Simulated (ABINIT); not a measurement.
# A GW chain in ABINIT: Be3N2 (P6_3/mmc), part 3 of 3

Wanted: ground state, empty states, screening and self-energy for Be3N2 (P6_3/mmc).

ABINIT 10.8.3; LDA and many-body steps on it, plane waves. Known limits of the many-body steps: not at the basis limit; coarse k mesh.

So far. Step 4 (Empty states on the mesh, 3×3×1 mesh, 175 bands): On this mesh the gap is 4.608 eV. The earlier step found 3.452 eV, so this mesh misses an edge. Step 5 (Screening, 3×3×1 mesh, 167 bands, screening to 130.6 eV): Local fields lower ε∞ by 8 %. On a Γ-centred mesh this coarse the value itself is usually too large, while a short band sum pulls it down.

**6. Self-energy, 3×3×1 mesh, 167 bands, screening to 130.6 eV**

The self-energy is evaluated for the states that the input lists, and the levels follow from it, in one-shot runs by the linearised quasiparticle equation.

This step: G0W0 on LDA, plane waves, norm-conserving pseudopotentials.

File run.abi:

```
acell 3*1.0 Angstrom
rprim 
  2.841679226310 0.000000000023 0.000000000000
  -1.420839613175 2.460966399380 0.000000000000
  0.000000000000 0.000000000000 9.746841010000
ntypat 2
znucl 4 7
natom 10
typat 1 1 1 1 1 1 2 2 2 2
xred 
  0.333333333333 0.666666666667 0.078485970000
  0.666666666667 0.333333333333 0.578485970000
  0.666666666667 0.333333333333 0.921514030000
  0.333333333333 0.666666666667 0.421514030000
  0.000000000000 0.000000000000 0.250000000000
  0.000000000000 0.000000000000 0.750000000000
  0.000000000000 0.000000000000 0.000000000000
  0.000000000000 0.000000000000 0.500000000000
  0.333333333333 0.666666666667 0.250000000000
  0.666666666667 0.333333333333 0.750000000000
pp_dirpath "pseudos"
pseudos "Be.upf, N.upf"
ecut 38
ngkpt 3 3 1
nshiftk 1
shiftk 0 0 0
kptopt 1
chksymbreak 0
istwfk *1
occopt 1
irdwfk 1
optdriver 4
nband 167
gwcalctyp 0
ecutsigx 38
symsigma 1
nkptgw 3
kptgw 
  0.0000000000 0.0000000000 0.0000000000
  0.3333333333 0.0000000000 0.0000000000
  0.3333333333 0.3333333333 0.0000000000
bdgw 
  11 27
  11 27
  11 27
ecuteps 4.8
irdscr 1
ppmodel 1
indata_prefix "in"
outdata_prefix "out"
tmpdata_prefix "tmp"
```

Run with:

```
$ OMP_NUM_THREADS=1 mpirun -n 8 abinit run.abi > log
```

Numbers of over 12 decimals in the logs are rounded to 6 here.

The program printed:

```text
.Version 10.8.3 of ABINIT. v10.8.2 released Aug 2026.

 Symmetries : space group P6_3/m m c (#194); Bravais hP (primitive hexag.)
[... echo of the input left out ...]
== DATASET  1 ==================================================================
-   mpi_nproc: 8, omp_nthreads: 1 (-1 if OMP is not activated)

--- !DatasetInfo
iteration_state: {dtset: 1, }
dimensions: {natom: 10, nkpt: 3, mband: 167, nsppol: 1, nspinor: 1, nspden: 1, mpw: 5169, }
cutoff_energies: {ecut:  38.0, pawecutdg:  -1.0, }
electrons: {nelect:   4.40000000E+01, charge:   0.00000000E+00, occopt:   1.00000000E+00, tsmear:   1.00000000E-02, }

 SIGMA: Calculation of the GW corrections

 Based on a program developped by R.W. Godby, V. Olevano, G. Onida, and L. Reining.
 Incorporated in ABINIT by V. Olevano, G.-M. Rignanese, and M. Torrent.
.Using double precision arithmetic ; gwpc =  8

[... cell and pseudopotentials left out ...]
--------------------------------------------------------------------------------

 ==== K-mesh for the wavefunctions ====
 Number of points in the irreducible wedge :     3
[... list of points left out ...]
 Together with 24 symmetry operations and time-reversal symmetry
 yields     9 points in the full Brillouin Zone.

 ==== Q-mesh for screening function ====
 Number of points in the irreducible wedge :     3
[... list of points left out ...]
 Together with 24 symmetry operations and time-reversal symmetry
 yields     9 points in the full Brillouin Zone.

 vcoul_init : cutoff-mode = AUXILIARY_FUNCTION
 q-points for optical limit:   1
     1)      0.000010    0.000020    0.000030
 setmesh: FFT mesh size selected  =    25x   25x  108
          total number of points  =        67500

 Number of electrons calculated from density =   44.0000; Expected =   44.0000
 average of density, n =  0.095656
 r_s =    1.3564
 omega_plasma =   29.8340 [eV]

 === KS Band Gaps ===
  >>>> For spin  1
   Minimum direct gap =   5.6865 [eV], located at k-point      :   0.3333  0.0000  0.0000
   Fundamental gap    =   4.6081 [eV], Top of valence bands at :   0.0000  0.0000  0.0000
                                       Bottom of conduction at :   0.3333  0.0000  0.0000
 SIGMA fundamental parameters:
 PLASMON POLE MODEL  1
 number of plane-waves for SigmaX                 5169
 number of plane-waves for SigmaC and W            241
 number of plane-waves for wavefunctions          5169
 number of bands                                   167
 number of independent spin polarizations            1
 number of spinorial components                      1
 number of k-points in IBZ                           3
 number of q-points in IBZ                           3
 number of symmetry operations                      24
 number of k-points in BZ                            9
 number of q-points in BZ                            9
 number of frequencies for dSigma/dE                 9
 frequency step for dSigma/dE [eV]                0.25
 number of omega for Sigma on real axis              0
 max omega for Sigma on real axis  [eV]           0.00
 zcut for avoiding poles [eV]                     0.10

 EPSILON^-1 parameters (SCR file):
 dimension of the eps^-1 matrix on file            241
 dimension of the eps^-1 matrix used               241
 number of plane-waves for wavefunctions          5169
 number of bands                                   167
 number of q-points in IBZ                           3
 number of frequencies                               2
 number of real frequencies                          1
 number of imag frequencies                          1

 matrix elements of self-energy operator (all in [eV])

 Perturbative Calculation

--- !SelfEnergy_ee
iteration_state: {dtset: 1, }
kpoint     : [   0.000,    0.000,    0.000, ]
spin       : 1
KS_gap     :    6.249
QP_gap     :    7.865
Delta_QP_KS:    1.616
data: !SigmaeeData |
     Band     E0 <VxcDFT>   SigX SigC(E0)      Z dSigC/dE  Sig(E)    E-E0       E
       11  -1.690 -13.593 -19.528   4.413   0.784  -0.276 -14.785  -1.193  -2.882
       12   0.611 -14.715 -19.825   3.824   0.804  -0.243 -15.749  -1.034  -0.423
       13   2.454 -15.286 -20.090   3.678   0.798  -0.254 -16.184  -0.898   1.556
       14   4.712 -16.941 -21.378   3.573   0.802  -0.246 -17.635  -0.693   4.018
       15   4.712 -16.941 -21.378   3.573   0.802  -0.246 -17.635  -0.693   4.018
       16   5.086 -17.234 -21.395   3.404   0.803  -0.245 -17.842  -0.608   4.478
       17   5.086 -17.234 -21.395   3.404   0.803  -0.245 -17.842  -0.608   4.478
       18   5.406 -17.170 -21.703   3.641   0.806  -0.241 -17.889  -0.719   4.687
       19   5.406 -17.170 -21.703   3.641   0.806  -0.241 -17.889  -0.719   4.687
       20   5.505 -17.249 -21.156   3.217   0.805  -0.242 -17.805  -0.556   4.949
[...]
--- !SelfEnergy_ee
iteration_state: {dtset: 1, }
kpoint     : [   0.333,    0.000,    0.000, ]
spin       : 1
KS_gap     :    5.686
QP_gap     :    7.412
Delta_QP_KS:    1.725
data: !SigmaeeData |
     Band     E0 <VxcDFT>   SigX SigC(E0)      Z dSigC/dE  Sig(E)    E-E0       E
[...]
--- !SelfEnergy_ee
iteration_state: {dtset: 1, }
kpoint     : [   0.333,    0.333,    0.000, ]
spin       : 1
KS_gap     :    5.798
QP_gap     :    7.547
Delta_QP_KS:    1.749
data: !SigmaeeData |
     Band     E0 <VxcDFT>   SigX SigC(E0)      Z dSigC/dE  Sig(E)    E-E0       E
[...]
23  11.130 -11.870  -6.001  -4.533   0.837  -0.194 -10.751   1.118  12.248
       24  12.102 -11.713  -6.110  -4.364   0.838  -0.193 -10.674   1.039  13.141
       25  12.102 -11.713  -6.110  -4.364   0.838  -0.193 -10.674   1.039  13.141
       26  13.999 -12.888  -6.715  -4.681   0.829  -0.207 -11.652   1.237  15.235
       27  13.999 -12.888  -6.715  -4.681   0.829  -0.207 -11.652   1.237  15.235

 New Fermi energy :        3.085068E-01 Ha ,    8.394899E+00 eV

 === QP Band Gaps ===
  >>>> For spin  1
   Minimum direct gap =   7.4117 [eV], located at k-point      :   0.3333  0.0000  0.0000
   Fundamental gap    =   6.2499 [eV], Top of valence bands at :   0.0000  0.0000  0.0000
                                       Bottom of conduction at :   0.3333  0.0000  0.0000

== END DATASET(S) ==============================================================
================================================================================

 -outvars: echo values of variables after computation  --------
           etotal      0.0000000000E+00
            nband         167
             nkpt           3
          spgroup         194
 [... the other variables as echoed above ...]

 Calculation completed.
```

Run time: 15 s. Hardware: 8 MPI ranks of Arm Neoverse V2, shared host; peak memory 1.3 GiB; 2 min of CPU time.

Numbers from this step:

```yaml
g0w0_gap_on_the_points_computed: 6.25 eV
starting_gap_on_the_mesh: 4.608 eV
k_of_the_valence_top: 0, 0, 0
k_of_the_conduction_bottom: 0.3333, 0, 0
z_at_the_valence_top: 0.806
z_at_the_conduction_bottom: 0.836
least_direct_g0w0_gap_on_the_computed_points: 7.412 eV
```

The gap on the mesh goes from 4.61 eV to 6.25 eV, a correction of +1.64 eV. The start differs from the 3.45 eV found before because the two sample other k points.

Limits: finite bands, cutoff and mesh; coarse k mesh. v1 is the top filled band, c1 the lowest empty one. The levels before and after the correction (eV, zero at the valence-band top of each column):

```
           conduction bottom  valence top
Kohn-Sham               4.61         0.00
     G0W0               6.25         0.00
```

```
                    level  energy (eV)
Kohn-Sham            Γ v3       -0.393
Kohn-Sham         Γ v2-v1        0.000
Kohn-Sham            Γ c1        6.249
Kohn-Sham            Γ c2        7.185
Kohn-Sham            Γ c3        7.758
Kohn-Sham  (0.333 0 0) v3       -1.554
Kohn-Sham  (0.333 0 0) v2       -1.327
Kohn-Sham  (0.333 0 0) v1       -1.078
Kohn-Sham  (0.333 0 0) c1        4.608
Kohn-Sham  (0.333 0 0) c2        5.950
Kohn-Sham  (0.333 0 0) c3        7.317
     G0W0            Γ v3       -0.321
     G0W0         Γ v2-v1        0.000
     G0W0            Γ c1        7.865
     G0W0            Γ c2        9.031
     G0W0            Γ c3        9.652
     G0W0  (0.333 0 0) v3       -1.659
     G0W0  (0.333 0 0) v2       -1.335
     G0W0  (0.333 0 0) v1       -1.162
     G0W0  (0.333 0 0) c1        6.250
     G0W0  (0.333 0 0) c2        7.651
     G0W0  (0.333 0 0) c3        9.233
```

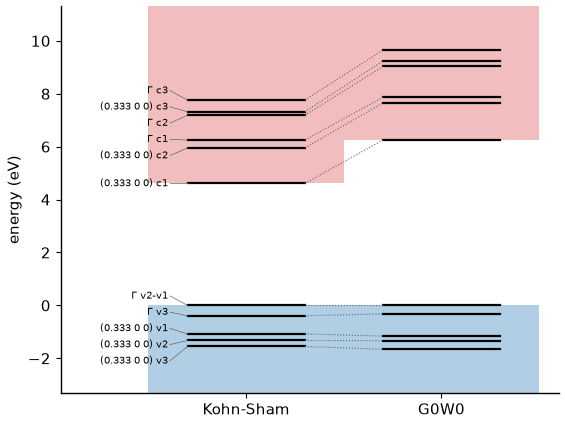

Levels before and after the correction. Shaded: valence and conduction bands.

**7. Where the time went**

Times are wall times on 8 MPI ranks of Arm Neoverse V2, shared host, good to a factor of about two.

```
                          step   time  share  memory (GiB)
                  ground state   19 s   19 %          0.68
bands along the symmetry lines   14 s   14 %          0.63
      empty states on the mesh   44 s   44 %           8.2
                     screening  9.4 s    9 %           1.2
                   self-energy   15 s   14 %           1.3
```

**8. Summary of results**

| Property | Result |
| --- | --- |
| LDA gap | 3.29 eV, indirect |
| G0W0 gap on the mesh | 6.25 eV |
| G0W0 gap over the zone (rigid shift) | 4.93 eV |
| GW settings | 3×3×1 mesh, 167 bands, screening to 130.6 eV, Godby-Needs plasmon pole |
| known limits | not at the basis limit; coarse k mesh |

In words: G0W0 moves the gap on the mesh from 4.61 eV to 6.25 eV (+1.64 eV), with Z of 0.81 and 0.84 at the edges. The mesh misses the band edges by 1.32 eV in all; a rigid shift gives 4.93 eV for the zone. Local fields lower the RPA ε∞ on this mesh from 5.49 to 5.07; a Γ-centred mesh this coarse tends to raise both, most where the direct gap is narrow, while a short band sum lowers them. The dearest step here is «empty states on the mesh». Bands and cutoff are finite, so the gap is not at the basis limit. The miss can reach some tenths of an eV and take either sign; the mesh is an error of its own. A denser mesh or path gives a starting gap of 3.29 eV: the GW mesh misses a band edge, so its gaps are not the fundamental one. The 3×3×1 mesh is coarse for this cell, which bears on the long-range parts of exchange and screening.

[Paths, hosts, dates, memory and timing lines, banners, echoed tables and standing remarks are left out of the program output.]

[Logs are printed without paths, hosts, clocks, repeated set-up lines and the standing remarks that a program may print on its own settings, such as how far it seeks lower states.]

[Runs of the session that timed out or met a known fault of the program may be left out.]

[Hosts, paths, dates, database ids (printed as entryN), source tags and the programs' standing remarks are cut or masked in the printed files.]

[G0W0 gaps are taken among the corrected bands and points alone; a level outside them can change the order at an edge.]

[Where the unnamed code stands beside ABINIT at settings called matched, ABINIT's density can come from a denser mesh and the files from another edition; pairs whose starting gaps differed by over 0.03 eV were left out, so agreement reads better than it is.]
